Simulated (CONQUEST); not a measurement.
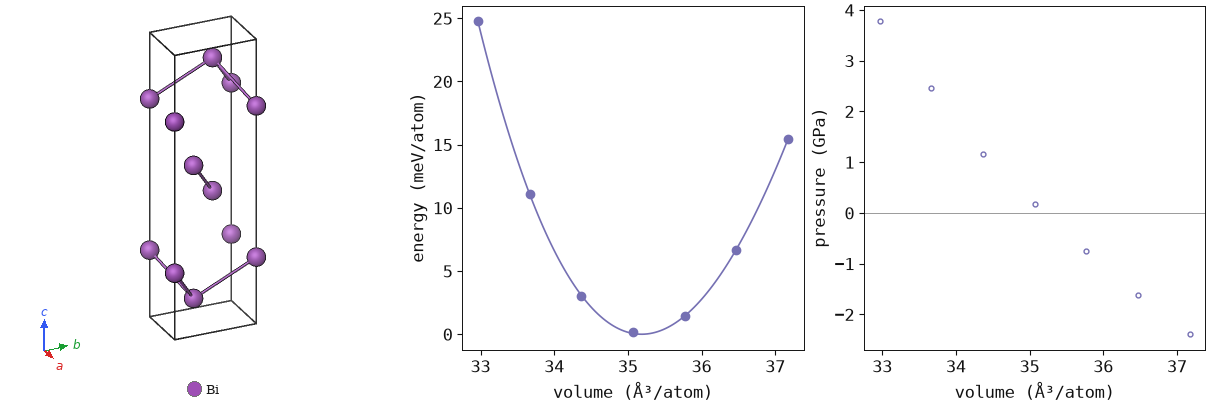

Energy and pressure against volume for Bi, space group R-3m (No. 166). The conventional cell is drawn beside the plot.

A third-order Birch–Murnaghan fit gives V0 = 35.19 Å³/atom, B0 = 49.4 GPa and B′ = 5.2. The energy is 24.77 meV/atom at volume 32.97 Å³/atom and 15.47 meV/atom at 37.17 Å³/atom; the lowest computed point is at volume 35.07 Å³/atom (0.15 meV/atom). The pressure falls from 3.78 GPa at volume 32.97 Å³/atom to −2.39 GPa at 37.17 Å³/atom, and changes sign near 35.20 Å³/atom.

Method: DFT in numerical atomic orbitals with pseudopotentials, no spin polarisation; energies at scaled volumes of the given cell, shape and fractions fixed, counted from the fit's minimum, third-order Birch-Murnaghan fit (CONQUEST 1.3). Level: PBEsol.

k mesh 6×4×3; occupations Fermi–Dirac; smearing width 0.05 eV; potentials PseudoDojo NC PBEsol; program settings basis DZP, grid points 48,80,120.

Cell as given: a = 4.535 Å, b = 7.855 Å, c = 11.814 Å, α = 90.00°, β = 90.00°, γ = 90.00°; 12 atoms.

Limits of the calculation: spin-orbit coupling left out, heavy elements; shape and atomic fractions are frozen while scaling, which makes layered, chain and framework solids too stiff.

Time and hardware: the PBEsol equation of state behind this needed 34 min of wall time on one thread of Intel Xeon at 2.5 GHz (Skylake/Cascade Lake). The host was shared with other jobs, which can slow a run.
